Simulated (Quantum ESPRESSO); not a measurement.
# Energy-loss spectra of PbS (Galena) at finite momentum

What would EELS show for PbS (Galena) at finite q? The cell comes from an older database entry, whose edges can differ from later determinations, mostly by under a per cent.

Program: Quantum ESPRESSO 7.5. Level of theory: DFT, PBE, plane waves with norm-conserving potentials (PseudoDojo), scalar-relativistic, Liouville-Lanczos linear response at finite momentum transfer. Results are calculated unless marked as measured.

The database entry behind the starting cell differs from later determinations by our own check (about 0.1 % short), so it need not match the best structure at ambient conditions.

## Step 1: Set-up

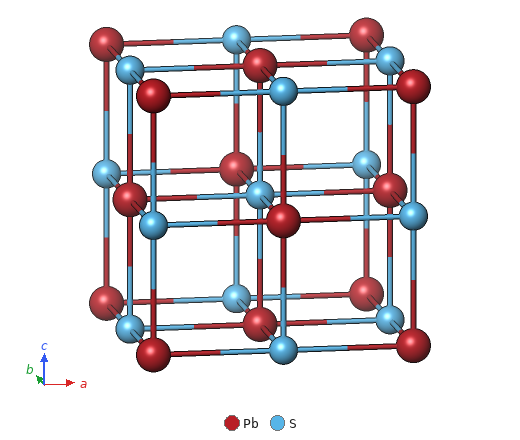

The starting structure, seen slightly off an axis (lead red, sulfur blue). This picture shows the conventional cell, with its axes. Some periodic images of atoms are drawn too.

## Step 2: Ground state

The self-consistent density comes first; it also tells whether there is a gap, which decides the occupations and the need for a Drude term.

This step: DFT, PBE, plane waves with norm-conserving potentials (PseudoDojo), scalar-relativistic, ground state (Quantum ESPRESSO 7.5).

Contents of scf.in:

```
&control
  calculation = 'scf'
  prefix = 'x'
  outdir = './tmp'
  pseudo_dir = './'
  verbosity = 'high'
/
&system
  ibrav = 0
  nat = 2
  ntyp = 2
  ecutwfc = 70
  occupations = 'smearing'
  smearing = 'fd'
  degauss = 0.003675
  nbnd = 14
/
&electrons
  conv_thr = 1e-09
  electron_maxstep = 100
/
ATOMIC_SPECIES
  Pb 1.0 Pb.upf
  S 1.0 S.upf
CELL_PARAMETERS angstrom
  0.000000000000 2.965750000000 2.965750000000
  2.965750000000 0.000000000000 2.965750000000
  2.965750000000 2.965750000000 0.000000000000
ATOMIC_POSITIONS crystal
  Pb 0.000000000000 0.000000000000 0.000000000000
  S 0.500000000000 0.500000000000 0.500000000000
K_POINTS automatic
  7 7 7 0 0 0
```

Launch:

```console
> mpirun -n 4 pw.x -nk 4 -in scf.in
```

What it wrote:

```text
for quantum simulation of materials; please cite

     using ibrav=0 with symmetry is DISCOURAGED, use correct ibrav instead

     G-vector sticks info
     --------------------
     sticks:   dense  smooth     PW     G-vecs:    dense   smooth      PW
     Sum        1213    1213    361                27941    27941    4477

     Using Slab Decomposition

     bravais-lattice index     =            0
     lattice parameter (alat)  =       7.9259  a.u.
[...]
hartree contribution      =      30.47894167 Ry
     xc contribution           =     -46.34266540 Ry
     ewald contribution        =    -111.22964404 Ry

     convergence has been achieved in  10 iterations

     XML data file, charge density, pseudopotentials, collected wavefunctions

                                        0.00s GPU  (     202 calls)

=------------------------------------------------------------------------------=
   JOB DONE.
=------------------------------------------------------------------------------=
[key lines of the parts left out:]
!    total energy              =    -162.91801030 Ry
the Fermi energy is     8.9261 ev
```

Elapsed: 11 s, on 4 MPI ranks of Arm Neoverse N1, shared host; peak memory 0.07 GiB.

This step gave:

* total energy: -162.9 Ry
* gap on the k-mesh: 0.9583 eV
* direct gap on the mesh: 0.9583 eV

There is a gap, 0.96 eV on this mesh (points off the mesh can give less).

## Step 3: Ground state with the final occupations

With the gap or the metal settled, the ground state is repeated with the fitting occupations, and the later steps take its density.

Changes to scf.in since step 2:

```diff
@@ -12,6 +12,3 @@
   ecutwfc = 70
-  occupations = 'smearing'
-  smearing = 'fd'
-  degauss = 0.003675
-  nbnd = 14
+  occupations = 'fixed'
 /
```

Launch:

```console
> mpirun -n 4 pw.x -nk 4 -in scf.in
```

What it wrote:

```text
[banner, memory and clock lines left out]

     using ibrav=0 with symmetry is DISCOURAGED, use correct ibrav instead

     G-vector sticks info

     bravais-lattice index     =            0
     lattice parameter (alat)  =       7.9259  a.u.
     unit-cell volume          =     352.0710 (a.u.)^3
     number of atoms/cell      =            2
     number of atomic types    =            2
     number of electrons       =        20.00
     number of Kohn-Sham states=           10
[...]
!    total energy              =    -162.91801027 Ry
     estimated scf accuracy    <          1.5E-10 Ry

     The total energy is the sum of the following terms:
     one-electron contribution =     -35.82465715 Ry
     hartree contribution      =      30.47894106 Ry
     xc contribution           =     -46.34265015 Ry
     ewald contribution        =    -111.22964404 Ry

     convergence has been achieved in   9 iterations

     XML data file, charge density, pseudopotentials, collected wavefunctions

                                        0.00s GPU  (     200 calls)
```

Elapsed: 8.3 s, on 4 MPI ranks; peak memory 0.07 GiB.

## Step 4: Loss function, TDDFT

At finite momentum transfer the loss function −Im 1/ε shows plasmons and single-particle transitions.

This step: DFT, PBE, plane waves with norm-conserving potentials (PseudoDojo), scalar-relativistic, Liouville-Lanczos linear response at finite momentum transfer (Quantum ESPRESSO 7.5).

Contents of eels.in:

```
&lr_input
  prefix = 'x'
  outdir = './tmp'
  restart = .false.
/
&lr_control
  calculator = 'lanczos'
  itermax = 300
  q1 = 0.20026
  q2 = 0.0
  q3 = 0.0
  approximation = 'TDDFT'
  pseudo_hermitian = .true.
/
```

Contents of spectrum.in:

```
&lr_input
  prefix = 'x'
  outdir = './tmp'
  eels = .true.
  itermax0 = 300
  itermax = 20000
  extrapolation = 'osc'
  epsil = 0.02205
  units = 1
  start = 0.0
  end = 40
  increment = 0.08
/
```

Launch:

```console
> mpirun -n 4 turbo_eels.x -nk 4 -in eels.in
> turbo_spectrum.x -in spectrum.in
```

What it wrote:

```text
[banner, memory and clock lines left out]

     IMPORTANT: XC functional enforced from input :
     Exchange-correlation= PBE
                           (   1   4   3   4   0   0   0)
     Any further DFT definition will be discarded

     G-vector sticks info

     I. Timrov, N. Vast, R. Gebauer, and S. Baroni,
     Electron energy loss and inelastic x-ray scattering cross sections
     from time-dependent density-functional perturbation theory
     Phys. Rev. B 88, 064301 (2013); ibid. 91, 139901 (2015).

     I. Timrov, N. Vast, R. Gebauer, and S. Baroni,
     to time-dependent density-functional perturbation theory
     Comp. Phys. Commun. 196, 460 (2015).

     O. Motornyi, N. Vast, I. Timrov, O. Baseggio, S. Baroni, and A. Dal Corso
     Electron energy loss spectroscopy of bulk gold with ultrasoft
     pseudopotentials and the Liouville-Lanczos method
     Phys. Rev. B  102, 035156 (2020).

     Using the TDDFT approximation

     Transferred momentum: q = (   0.20026   0.00000   0.00000  ) in units 2*pi/a

     G-vector sticks info

     bravais-lattice index     =            0
     lattice parameter (alat)  =       7.9259  a.u.
     unit-cell volume          =     352.0710 (a.u.)^3
     number of atoms/cell      =            2
     number of atomic types    =            2
     number of electrons       =        20.00
     number of Kohn-Sham states=           10
     kinetic-energy cutoff     =      70.0000  Ry
     charge density cutoff     =     280.0000  Ry
     Exchange-correlation= PBE
                           (   1   4   3   4   0   0   0)

     celldm(1)=   7.925897  celldm(2)=   0.000000  celldm(3)=   0.000000
     celldm(4)=   0.000000  celldm(5)=   0.000000  celldm(6)=   0.000000

     crystal axes: (cart. coord. in units of alat)
               a(1) = (   0.000000   0.707107   0.707107 )
               a(2) = (   0.707107   0.000000   0.707107 )
               a(3) = (   0.707107   0.707107   0.000000 )

     reciprocal axes: (cart. coord. in units 2 pi/alat)
               b(1) = ( -0.707107  0.707107  0.707107 )
               b(2) = (  0.707107 -0.707107  0.707107 )
               b(3) = (  0.707107  0.707107 -0.707107 )

     ./Pb.upf
     Pseudo is Norm-conserving + core correction, Zval = 14.0
     Generated using ONCVPSP code by D. R. Hamann
     Using radial grid of 1678 points,  6 beta functions with:
                l(1) =   0
                l(2) =   0
                l(3) =   1
                l(4) =   1
                l(5) =   2
                l(6) =   2

     ./S.upf
     Pseudo is Norm-conserving + core correction, Zval =  6.0
     Generated using ONCVPSP code by D. R. Hamann
     Using radial grid of 1146 points,  6 beta functions with:
                l(1) =   0
                l(2) =   0
                l(3) =   1
                l(4) =   1
                l(5) =   2
                l(6) =   2

     atomic species   valence    mass     pseudopotential
     Pb               14.00     1.00000     Pb( 1.00)
     S                 6.00     1.00000     S ( 1.00)

     48 Sym. Ops., with inversion, found

   Cartesian axes

     site n.     atom                  positions (alat units)
         1        Pb     tau(   1) = (   0.0000000   0.0000000   0.0000000  )
         2        S      tau(   2) = (   0.7071068   0.7071068   0.7071068  )

     number of k points=   140

     Number of k-points >= 100: set verbosity='high' to print them.

     Dense  grid:    27941 G-vectors     FFT dimensions: (  45,  45,  45)

     The potential is recalculated from file :

     Starting wfcs are   13 atomic wfcs

     Band Structure Calculation
     Davidson diagonalization with overlap

     ethr =  1.00E-11,  avg # of iterations = 15.3

     End of band structure calculation

     Number of k-points >= 100: set verbosity='high' to print the bands.

     highest occupied level (ev):     8.4463

     XML data file, pseudopotentials, collected wavefunctions

     bravais-lattice index     =            0
     lattice parameter (a_0)   =       7.9259  a.u.
     unit-cell volume          =     352.0710 (a.u.)^3
     number of atoms/cell      =            2
     number of atomic types    =            2
     kinetic-energy cut-off    =      70.0000  Ry
     charge density cut-off    =     280.0000  Ry
     Exchange-correlation= PBE
                           (   1   4   3   4   0   0   0)

     celldm(1)=    7.92590  celldm(2)=    0.00000  celldm(3)=    0.00000
     celldm(4)=    0.00000  celldm(5)=    0.00000  celldm(6)=    0.00000

     crystal axes: (cart. coord. in units of a_0)
               a(1) = (  0.0000  0.7071  0.7071 )
               a(2) = (  0.7071  0.0000  0.7071 )
               a(3) = (  0.7071  0.7071  0.0000 )

     reciprocal axes: (cart. coord. in units 2 pi/a_0)
               b(1) = ( -0.7071  0.7071  0.7071 )
               b(2) = (  0.7071 -0.7071  0.7071 )
               b(3) = (  0.7071  0.7071 -0.7071 )

     Atoms inside the unit cell:

   Cartesian axes

     site n.  atom      mass           positions (a_0 units)
        1     Pb      1.0000   tau( 1) = (    0.00000    0.00000    0.00000  )
        2     S       1.0000   tau( 2) = (    0.70711    0.70711    0.70711  )

      8 Sym.Ops. (no q -> -q+G )

                                    s                        frac. trans.

      isym =  1     identity

 cryst.   s( 1) = (     1          0          0      )
                  (     0          1          0      )
                  (     0          0          1      )

 cart.    s( 1) = (  1.0000000 -0.0000000  0.0000000 )
                  ( -0.0000000  1.0000000  0.0000000 )
                  ( -0.0000000  0.0000000  1.0000000 )

 cryst.   s( 2) = (    -1          0          0      )
                  (    -1          0          1      )
                  (    -1          1          0      )

 cart.    s( 2) = (  1.0000000  0.0000000 -0.0000000 )
                  ( -0.0000000 -1.0000000 -0.0000000 )
                  ( -0.0000000 -0.0000000 -1.0000000 )

 cryst.   s( 3) = (     0         -1          1      )
                  (     0          0          1      )
                  (    -1          0          1      )

 cart.    s( 3) = (  1.0000000 -0.0000000 -0.0000000 )
                  ( -0.0000000 -0.0000000  1.0000000 )
                  ( -0.0000000 -1.0000000  0.0000000 )

 cryst.   s( 4) = (     0          1         -1      )
                  (    -1          1          0      )
                  (     0          1          0      )

 cart.    s( 4) = (  1.0000000  0.0000000  0.0000000 )
                  ( -0.0000000  0.0000000 -1.0000000 )
                  ( -0.0000000  1.0000000 -0.0000000 )

 cryst.   s( 5) = (     0         -1          1      )
[...]
cart.    s( 5) = (  1.0000000 -0.0000000 -0.0000000 )
[...]
cryst.   s( 6) = (     0          1         -1      )
[...]
cart.    s( 6) = (  1.0000000  0.0000000  0.0000000 )
[...]
cryst.   s( 7) = (    -1          0          0      )
                  (    -1          1          0      )
                  (    -1          0          1      )

 cart.    s( 7) = (  1.0000000 -0.0000000  0.0000000 )
                  ( -0.0000000 -0.0000000 -1.0000000 )
                  ( -0.0000000 -1.0000000 -0.0000000 )

 cryst.   s( 8) = (     1          0          0      )
                  (     0          0          1      )
                  (     0          1          0      )

 cart.    s( 8) = (  1.0000000  0.0000000 -0.0000000 )
                  ( -0.0000000  0.0000000  1.0000000 )
                  ( -0.0000000  1.0000000  0.0000000 )

     G cutoff =  445.5486  (  27941 G-vectors)     FFT grid: ( 45, 45, 45)
     number of k points=   140
                       cart. coord. in units 2pi/a_0
        k(    1) = (   0.0000000   0.0000000   0.0000000), wk =   0.0058309
        k(    2) = (   0.2002600   0.0000000   0.0000000), wk =   0.0000000
        k(    3) = (   0.1010153   0.1010153  -0.1010153), wk =   0.0233236
        k(    4) = (   0.3012753   0.1010153  -0.1010153), wk =   0.0000000
        k(    5) = (   0.2020305   0.2020305  -0.2020305), wk =   0.0233236
        k(    6) = (   0.4022905   0.2020305  -0.2020305), wk =   0.0000000
        k(    7) = (   0.3030458   0.3030458  -0.3030458), wk =   0.0233236
        k(    8) = (   0.5033058   0.3030458  -0.3030458), wk =   0.0000000
        k(    9) = (   0.2020305  -0.0000000   0.0000000), wk =   0.0058309
        k(   10) = (   0.4022905  -0.0000000   0.0000000), wk =   0.0000000
        k(   11) = (   0.3030458   0.1010153  -0.1010153), wk =   0.0233236
        k(   12) = (   0.5033058   0.1010153  -0.1010153), wk =   0.0000000
        k(   13) = (   0.4040610   0.2020305  -0.2020305), wk =   0.0233236
        k(   14) = (   0.6043210   0.2020305  -0.2020305), wk =   0.0000000
        k(   15) = (  -0.2020305  -0.4040610   0.4040610), wk =   0.0233236
        k(   16) = (  -0.0017705  -0.4040610   0.4040610), wk =   0.0000000
[...]
k(  133) = (   0.6060915   0.4040610   0.0000000), wk =   0.0233236
        k(  134) = (   0.8063515   0.4040610   0.0000000), wk =   0.0000000
        k(  135) = (  -0.6060915   0.4040610  -0.0000000), wk =   0.0233236
        k(  136) = (  -0.4058315   0.4040610  -0.0000000), wk =   0.0000000
        k(  137) = (  -0.4040610   0.6060915   0.0000000), wk =   0.0233236
        k(  138) = (  -0.2038010   0.6060915   0.0000000), wk =   0.0000000
        k(  139) = (   0.4040610   0.6060915  -0.0000000), wk =   0.0233236
        k(  140) = (   0.6043210   0.6060915  -0.0000000), wk =   0.0000000

     ./Pb.upf
     Pseudo is Norm-conserving + core correction, Zval = 14.0
     Generated using ONCVPSP code by D. R. Hamann
     Using radial grid of 1678 points,  6 beta functions with:
                l(1) =   0
                l(2) =   0
                l(3) =   1
                l(4) =   1
                l(5) =   2
                l(6) =   2

     ./S.upf
     Pseudo is Norm-conserving + core correction, Zval =  6.0
     Generated using ONCVPSP code by D. R. Hamann
     Using radial grid of 1146 points,  6 beta functions with:
                l(1) =   0
                l(2) =   0
                l(3) =   1
                l(4) =   1
                l(5) =   2
                l(6) =   2

     LANCZOS LINEAR-RESPONSE SPECTRUM CALCULATION

     Using the pseudo-Hermitian Lanczos algorithm

     Number of Lanczos iterations =    300

     Lanczos iteration:      1
     alpha(00000001)=  0.000000
     beta (00000001)=  0.699032
     gamma(00000001)=  0.699032
     z1=       1  0.000000000000000E+00  0.000000000000000E+00

     Lanczos iteration:      2
     alpha(00000002)=  0.000000
     beta (00000002)=  9.924852
     gamma(00000002)=  9.924852
     z1=       1  0.704324849513425E-01  0.396729448238216E-18

     Lanczos iteration:      3
     alpha(00000003)=  0.000000
     beta (00000003)= 15.408461
     gamma(00000003)= 15.408461
     z1=       1  0.000000000000000E+00  0.000000000000000E+00

     Lanczos iteration:      4
     alpha(00000004)=  0.000000
     beta (00000004)= 19.913253
     gamma(00000004)= 19.913253
     z1=       1 -0.544991930033823E-01  0.154830813507790E-13

     Lanczos iteration:      5
     alpha(00000005)=  0.000000
     beta (00000005)= 29.246123
     gamma(00000005)= 29.246123
     z1=       1  0.000000000000000E+00  0.000000000000000E+00

     Lanczos iteration:      6
     alpha(00000006)=  0.000000
     beta (00000006)= 38.661659
     gamma(00000006)= 38.661659
     z1=       1  0.412266347724740E-01 -0.175430718690479E-13

     Lanczos iteration:      7
     alpha(00000007)=  0.000000
     beta (00000007)= 32.816486
     gamma(00000007)= 32.816486
     z1=       1  0.000000000000000E+00  0.000000000000000E+00

     Lanczos iteration:      8
     alpha(00000008)=  0.000000
     beta (00000008)= 32.315839
     gamma(00000008)= 32.315839
     z1=       1 -0.418653312795868E-01  0.257702764505456E-13

     Lanczos iteration:      9
     alpha(00000009)=  0.000000
     beta (00000009)= 37.438955
     gamma(00000009)= 37.438955
     z1=       1  0.000000000000000E+00  0.000000000000000E+00

     Lanczos iteration:     10
     alpha(00000010)=  0.000000
     beta (00000010)= 35.765657
     gamma(00000010)= 35.765657
     z1=       1  0.438240037746834E-01 -0.327612824601791E-13

[... 280 further cycles ...]
     Lanczos iteration:    291
     alpha(00000291)=  0.000000
     beta (00000291)= 35.218393
     gamma(00000291)= 35.218393
     z1=       1  0.000000000000000E+00  0.000000000000000E+00

     Lanczos iteration:    292
     alpha(00000292)=  0.000000
     beta (00000292)= 35.359560
     gamma(00000292)= 35.359560
     z1=       1 -0.622687515357969E-02  0.283981748387206E-14

     Lanczos iteration:    293
     alpha(00000293)=  0.000000
     beta (00000293)= 35.006147
     gamma(00000293)= 35.006147
     z1=       1  0.000000000000000E+00  0.000000000000000E+00

     Lanczos iteration:    294
     alpha(00000294)=  0.000000
     beta (00000294)= 35.551043
     gamma(00000294)= 35.551043
     z1=       1  0.613143491628143E-02 -0.317857332958201E-14

     Lanczos iteration:    295
     alpha(00000295)=  0.000000
     beta (00000295)= 35.433443
     gamma(00000295)= 35.433443
     z1=       1  0.000000000000000E+00  0.000000000000000E+00

     Lanczos iteration:    296
     alpha(00000296)=  0.000000
     beta (00000296)= 35.093483
     gamma(00000296)= 35.093483
     z1=       1 -0.619083170673912E-02  0.371373783727079E-14

     Lanczos iteration:    297
     alpha(00000297)=  0.000000
     beta (00000297)= 35.319611
     gamma(00000297)= 35.319611
     z1=       1  0.000000000000000E+00  0.000000000000000E+00

     Lanczos iteration:    298
     alpha(00000298)=  0.000000
     beta (00000298)= 35.551428
     gamma(00000298)= 35.551428
     z1=       1  0.615046385227301E-02 -0.430368990618576E-14

     Lanczos iteration:    299
     alpha(00000299)=  0.000000
     beta (00000299)= 34.979221
     gamma(00000299)= 34.979221
     z1=       1  0.000000000000000E+00  0.000000000000000E+00

     Lanczos iteration:    300
     alpha(00000300)=  0.000000
     beta (00000300)= 35.509621
     gamma(00000300)= 35.509621
     z1=       1 -0.605859563193017E-02  0.498559890794235E-14
     End of Lanczos iterations

     Finished linear response calculation...

                                        0.00s GPU  (     150 calls)
                                        0.00s GPU  (    2700 calls)

     US routines

     EELS routines
                                        0.00s GPU  (     150 calls)
```

Run time: 6.9 min. Hardware: 4 MPI ranks; peak memory 0.18 GiB.

Read-outs, printed or worked out from the files:

```
f-sum rule violated by                                    : 53.6 %
centre of weight of the strongest loss peak in the window : 14.92 eV
```

(Part 1 of 2 ends here.)

[Machine, clock, banner and «Message from routine» lines are left out of the logs.]

[Logs are printed without paths, hosts, clocks, repeated set-up lines and the standing remarks that a program may print on its own settings, such as how far it seeks lower states.]

[Hosts, paths, dates, database ids (printed as entryN), source tags and the programs' standing remarks are cut or masked in the printed files.]
